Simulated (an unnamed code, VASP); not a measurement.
**CuSiO3 in two plane-wave programs**

Aim: how closely do two programs agree when they are given the same cell, functional and k mesh? The cell comes out of the VASP series on this material, whose earlier steps may have relaxed, scaled or displaced it; both programs get it as it stands.

Calculated with the unnamed code; plane waves, with VASP 6.6.1 beside it; band structure at PBEsol and electric field gradients at PBEsol.

## (1) The starting structure

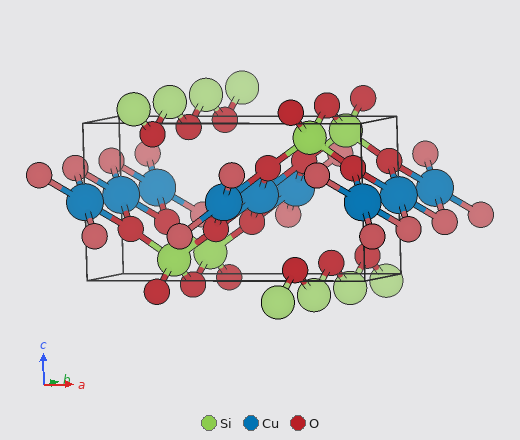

Start, viewed slightly off an axis; silicon green, copper blue, oxygen red. 1×2×1 cells are drawn. Some periodic images of atoms are drawn too.

As a file:

```xyz
10
Lattice="8.9140 0.0000 0.0000 0.0000 2.8689 0.0000 0.0000 0.0000 4.6955" Properties=species:S:1:pos:R:3 pbc="T T T"
Si    6.6855    1.4344    4.1651
Si    2.2285    1.4344    0.5304
Cu    4.4570    0.0000    2.3477
Cu    0.0000    0.0000    2.3477
O     5.3197    1.4344    3.2571
O     3.5943    1.4344    1.4383
O     8.0513    1.4344    3.2571
O     0.8627    1.4344    1.4383
O     2.2285    0.0000    4.3716
O     6.6855    0.0000    0.3239
```

## (2) VASP: band structure, PBEsol

The same path points are solved in both programs, so levels can be compared one by one.

Lines of VASP's logs that name or quote its potential files are left out.

INCAR

```
SYSTEM = CuSiO3
PREC = Accurate
ENCUT = 520
EDIFF = 1E-06
NELM = 100
ISMEAR = 0
SIGMA = 0.05
LREAL = .FALSE.
ALGO = Normal
GGA = PS
NBANDS = 57
LASPH = .TRUE.
LORBIT = 11
LWAVE = .FALSE.
LCHARG = .FALSE.
KPAR = 8
```

POSCAR

```
CuSiO3
1.0
    8.9139591707      0.0000000000      0.0000000000
    0.0000000000      2.8688644792      0.0000000000
    0.0000000000      0.0000000000      4.6954731614
Si Cu O
2 2 6
Direct
    0.7500000000      0.5000000000      0.8870391530
    0.2500000000      0.5000000000      0.1129608470
    0.5000000000      0.0000000000      0.5000000000
    0.0000000000      0.0000000000      0.5000000000
    0.5967789842      0.5000000000      0.6936744412
    0.4032210158      0.5000000000      0.3063255588
    0.9032210158      0.5000000000      0.6936744412
    0.0967789842      0.5000000000      0.3063255588
    0.2500000000      0.0000000000      0.9310257324
    0.7500000000      0.0000000000      0.0689742676
```

KPOINTS

```
Automatic mesh
0
Gamma
3 8 5
0 0 0
```

KPOINTS_OPT

```
Line mode
12
Line-mode
Reciprocal
  0.00000000   0.00000000   0.00000000 GAMMA
  0.00000000   0.50000000   0.00000000 X

  0.00000000   0.50000000   0.00000000 X
  0.00000000   0.50000000   0.50000000 S

  0.00000000   0.50000000   0.50000000 S
  0.00000000   0.00000000   0.50000000 Y

  0.00000000   0.00000000   0.50000000 Y
  0.00000000   0.00000000   0.00000000 GAMMA

  0.00000000   0.00000000   0.00000000 GAMMA
  0.50000000   0.00000000   0.00000000 Z

  0.50000000   0.00000000   0.00000000 Z
  0.50000000   0.50000000   0.00000000 U

  0.50000000   0.50000000   0.00000000 U
  0.50000000   0.50000000   0.50000000 R

  0.50000000   0.50000000   0.50000000 R
  0.50000000   0.00000000   0.50000000 T

  0.50000000   0.00000000   0.50000000 T
  0.50000000   0.00000000   0.00000000 Z

  0.00000000   0.00000000   0.50000000 Y
  0.50000000   0.00000000   0.50000000 T

  0.50000000   0.50000000   0.00000000 U
  0.00000000   0.50000000   0.00000000 X

  0.00000000   0.50000000   0.50000000 S
  0.50000000   0.50000000   0.50000000 R
```

PAW data sets: Si, Cu and O (PBE family, release 64).

Command:

```
$ mpirun -np 8 vasp_std
```

Numbers of over 12 decimals in the logs are rounded to 6 here.

The program printed:

```text
[banner, memory and clock lines left out]
running    8 mpi-ranks, on    1 nodes
 distrk:  each k-point on    1 cores,    8 groups
 distr:  one band on    1 cores,    1 groups

 POSCAR found type information on POSCAR SiCuO
 POSCAR found :  3 types and      10 ions
|                                                                             |
|           W    W    AA    RRRRR   N    N  II  N    N   GGGG   !!!           |
|           W    W   A  A   R    R  NN   N  II  NN   N  G    G  !!!           |
|           W    W  A    A  R    R  N N  N  II  N N  N  G       !!!           |
|           W WW W  AAAAAA  RRRRR   N  N N  II  N  N N  G  GGG   !            |
|           WW  WW  A    A  R   R   N   NN  II  N   NN  G    G                |
|           W    W  A    A  R    R  N    N  II  N    N   GGGG   !!!           |
|                                                                             |
|     For optimal performance we recommend to set                             |
|       NCORE = 2 up to number-of-cores-per-socket                            |
|     NCORE specifies how many cores store one orbital (NPAR=cpu/NCORE).      |
|     This setting can greatly improve the performance of VASP for DFT.       |
|     The default, NCORE=1 might be grossly inefficient on modern             |
|     multi-core architectures or massively parallel machines. Do your        |
|     Unfortunately you need to use the default for GW and RPA                |
|     calculations (for HF NCORE is supported but not extensively tested      |
|     yet).                                                                   |
|                                                                             |

|                                                                             |
|               ----> ADVICE to this user running VASP <----                  |
|                                                                             |
|     You enforced a specific xc type in the INCAR file but a different       |
|     [... a line on the potential file left out ...]
|     I HOPE YOU KNOW WHAT YOU ARE DOING!                                     |
|                                                                             |

 LDA part: xc-table for (Slater+PW92), standard interpolation
 POSCAR, INCAR and KPOINTS ok, starting setup
 FFT: planning ... GRIDC
 FFT: planning ... GRID_SOFT
 FFT: planning ... GRID
 WAVECAR not read
 entering main loop
       N       E                     dE             d eps       ncg     rms          rms(c)
DAV:   1     0.740748554003E+03    0.74075E+03   -0.28422E+04  3572   0.139E+03
DAV:   2     0.350941296187E+02   -0.70565E+03   -0.61669E+03  3756   0.380E+02
DAV:   3    -0.765240110836E+02   -0.11162E+03   -0.10493E+03  4013   0.156E+02
DAV:   4    -0.819738779242E+02   -0.54499E+01   -0.53550E+01  4608   0.378E+01
DAV:   5    -0.821284842227E+02   -0.15461E+00   -0.15440E+00  4264   0.608E+00    0.265E+01
DAV:   6    -0.737616639586E+02    0.83668E+01   -0.63044E+01  5012   0.968E+01    0.167E+01
DAV:   7    -0.695742482038E+02    0.41874E+01   -0.16099E+01  4661   0.112E+02    0.657E+00
DAV:   8    -0.696204668323E+02   -0.46219E-01   -0.24273E+00  5392   0.955E+00    0.230E+00
DAV:   9    -0.696029213055E+02    0.17546E-01   -0.89938E-02  5440   0.234E+00    0.714E-01
DAV:  10    -0.696041522392E+02   -0.12309E-02   -0.69151E-03  4544   0.746E-01    0.193E-01
DAV:  11    -0.696045435961E+02   -0.39136E-03   -0.48621E-04  4944   0.171E-01    0.994E-02
DAV:  12    -0.696046743194E+02   -0.13072E-03   -0.31189E-04  4720   0.114E-01    0.193E-02
DAV:  13    -0.696046825043E+02   -0.81849E-05   -0.23985E-05  5096   0.437E-02    0.724E-03
DAV:  14    -0.696046842348E+02   -0.17305E-05   -0.90788E-06  4560   0.241E-02    0.374E-03
DAV:  15    -0.696046843865E+02   -0.15173E-06   -0.59247E-07  2944   0.613E-03
   1 F= -.69604684E+02 E0= -.69602171E+02  d E =-.502588E-02
 Start KPOINTS_OPT (optional k-point list driver)
k-point batch [1-30\144]
       N       E                     dE             ncg
DAV:   1     0.171096164683E+05   -0.45473E+05     3623
DAV:   2    -0.262721002387E+04   -0.19737E+05     3668
DAV:   3    -0.599806751580E+04   -0.33709E+04     3978
DAV:   4    -0.616503912372E+04   -0.16697E+03     4424
DAV:   5    -0.616997243667E+04   -0.49333E+01     4232
DAV:   6    -0.617022326829E+04   -0.25083E+00     4584
DAV:   7    -0.617023682967E+04   -0.13561E-01     4536
DAV:   8    -0.617023745536E+04   -0.62569E-03     4672
DAV:   9    -0.617023747444E+04   -0.19084E-04     3200
DAV:  10    -0.617023747500E+04   -0.55766E-06     2704
[...]
k-point batch [121-144\144]
       N       E                     dE             ncg
DAV:   1     0.206768519009E+05   -0.51247E+05     2856
DAV:   2     0.497390244419E+04   -0.15703E+05     2912
DAV:   3     0.232054318409E+04   -0.26534E+04     3157
DAV:   4     0.218824949528E+04   -0.13229E+03     3583
DAV:   5     0.218437891033E+04   -0.38706E+01     3368
DAV:   6     0.218418114588E+04   -0.19776E+00     3688
DAV:   7     0.218417121829E+04   -0.99276E-02     3624
DAV:   8     0.218417081924E+04   -0.39906E-03     3776
DAV:   9     0.218417081033E+04   -0.89048E-05     2480
DAV:  10     0.218417081011E+04   -0.22147E-06     2152
```

From OUTCAR (step 2):

```text
ion  position               nearest neighbor table
   1  0.750  0.500  0.887-   5 1.64   7 1.64  10 1.67  10 1.67
   2  0.250  0.500  0.113-   6 1.64   8 1.64   9 1.67   9 1.67
   3  0.500  0.000  0.500-   5 1.90   6 1.90   5 1.90   6 1.90
   4  0.000  0.000  0.500-   7 1.90   8 1.90   7 1.90   8 1.90
   5  0.597  0.500  0.694-   1 1.64   3 1.90   3 1.90
   6  0.403  0.500  0.306-   2 1.64   3 1.90   3 1.90
   7  0.903  0.500  0.694-   1 1.64   4 1.90   4 1.90
   8  0.097  0.500  0.306-   2 1.64   4 1.90   4 1.90
   9  0.250  0.000  0.931-   2 1.67   2 1.67
  10  0.750  0.000  0.069-   1 1.67   1 1.67

  LATTYP: Found a simple orthorhombic cell.
 ALAT       =     2.8688644792
 B/A-ratio  =     1.6367009301
 C/A-ratio  =     3.1071384638

 Subroutine GETGRP returns: Found  8 space group operations
 (whereof  4 operations were pure point group operations)

The static configuration has the point symmetry C_2h.
 The point group associated with its full space group is D_2h.

 Found     30 irreducible k-points:

   k-points           NKPTS =     30   k-points in BZ     NKDIM =     30   number of bands    NBANDS=     57

   dimension x,y,z NGX =    70 NGY =   24 NGZ =   36
   dimension x,y,z NGXF=   140 NGYF=   48 NGZF=   72

   ENCUT  =  520.0 eV  38.22 Ry    6.18 a.u.  16.57  5.33  8.73*2*pi/ulx,y,z

   NELECT =      66.0000    total number of electrons

 k-points in reciprocal lattice and weights: Automatic mesh
   0.00000000  0.00000000  0.00000000       0.008
   0.33333333  0.00000000  0.00000000       0.017
   0.00000000  0.12500000  0.00000000       0.017
   0.33333333  0.12500000  0.00000000       0.033
   0.00000000  0.25000000  0.00000000       0.017
   0.33333333  0.25000000  0.00000000       0.033
   0.00000000  0.37500000  0.00000000       0.017
   0.33333333  0.37500000  0.00000000       0.033
   0.00000000  0.50000000  0.00000000       0.008
[...]
0.00000000  0.50000000  0.40000000       0.017
   0.33333333  0.50000000  0.40000000       0.033

 average (electrostatic) potential at core
       1 -85.8377       2 -85.8377       3 -66.8581       4 -66.8581       5 -71.6924
       6 -71.6924       7 -71.6924       8 -71.6924       9 -72.1857      10 -72.1857

 E-fermi :   3.8595

 k-point     1 :       0.0000    0.0000    0.0000
  band No.  band energies     occupation
    ...
     28       1.9297      2.00000
     29       2.1717      2.00000
     30       2.2226      2.00000
     31       2.5363      2.00000
     32       2.9951      2.00000
     33       4.2565      0.00000
     34       4.4763      0.00000
     35       6.2968      0.00000
     36       7.7078      0.00000
     37       9.4410      0.00000
    ...

 k-point     2 :       0.3333    0.0000    0.0000
  band No.  band energies     occupation
    ...
     28       1.9291      2.00000
     29       2.1959      2.00000
     30       2.2233      2.00000
     31       2.6458      2.00000
     32       2.8732      2.00000
     33       4.3120      0.00000
     34       4.4219      0.00000
     35       6.6685      0.00000
     36       7.4152      0.00000
     37       8.9605      0.00000
    ...

 k-point     3 :       0.0000    0.1250    0.0000
  band No.  band energies     occupation
    ...
     28       2.1649      2.00000
     29       2.2027      2.00000
     30       2.2032      2.00000
     31       2.4797      2.00000
     32       2.8896      2.00000
     33       3.9491      0.01126
     34       4.2717      0.00000
     35       6.9586      0.00000
     36       8.2863      0.00000
     37       9.7204      0.00000
    ...

  Total        0.0496836     -0.0107175      0.0389108      0.0000000      0.0000000      0.0000000
  in kB        0.6629241     -0.1430029      0.5191830      0.0000000      0.0000000      0.0000000
  external PRESSURE =       0.3463680 kB  Pullay stress =       0.0000000 kB

  energy-cutoff  :      520.00
  volume of cell :      120.08
      direct lattice vectors                 reciprocal lattice vectors
     8.913959171  0.000000000  0.000000000     0.112183597  0.000000000  0.000000000
     0.000000000  2.868864479  0.000000000     0.000000000  0.348569968  0.000000000
     0.000000000  0.000000000  4.695473161     0.000000000  0.000000000  0.212971082

 POSITION                                       TOTAL-FORCE (eV/Angst)
 -----------------------------------------------------------------------------------
      6.68547      1.43443      4.16507         0.000000      0.000000     -0.001005
      2.22849      1.43443      0.53040         0.000000      0.000000      0.001005
      4.45698      0.00000      2.34774         0.000000      0.000000      0.000000
      0.00000      0.00000      2.34774         0.000000      0.000000      0.000000
      5.31966      1.43443      3.25713        -0.002250     -0.000000      0.005746
      3.59430      1.43443      1.43834         0.002250      0.000000     -0.005746
      8.05128      1.43443      3.25713         0.002250     -0.000000      0.005746
      0.86268      1.43443      1.43834        -0.002250      0.000000     -0.005746
      2.22849      0.00000      4.37161         0.000000      0.000000     -0.008428
      6.68547      0.00000      0.32387        -0.000000      0.000000      0.008428
 -----------------------------------------------------------------------------------
    total drift:                                0.000000      0.000000      0.000000

  FREE ENERGIE OF THE ION-ELECTRON SYSTEM (eV)
  ---------------------------------------------------
  free  energy   TOTEN  =       -69.6046843865 eV

  energy  without entropy=      -69.5996585077  energy(sigma->0) =      -69.60217145

 total charge
# of ion       s       p       d       tot
------------------------------------------
    1        0.659   0.968   0.000   1.627
    2        0.659   0.968   0.000   1.627
    3        0.381   0.418   9.145   9.943
    4        0.381   0.418   9.145   9.943
    5        1.555   3.537   0.000   5.092
    6        1.555   3.537   0.000   5.092
    7        1.555   3.537   0.000   5.092
    8        1.555   3.537   0.000   5.092
    9        1.550   3.598   0.000   5.149
   10        1.550   3.598   0.000   5.149
--------------------------------------------------
tot         11.403  24.115  18.289  53.807

[... 3 further parts left out ...]
```

The run ends at a pressure of 0.03 GPa, with forces up to 0.0084 eV/Å.

(Continued in part 2 of 2.)

[Lines on the potential files, build, host, timing and source positions are cut from VASP's logs without a mark.]

[Logs are printed without paths, hosts, clocks, repeated set-up lines and the standing remarks that a program may print on its own settings, such as how far it seeks lower states.]

[Hosts, paths, dates, database ids (printed as entryN), source tags and the programs' standing remarks are cut or masked in the printed files.]
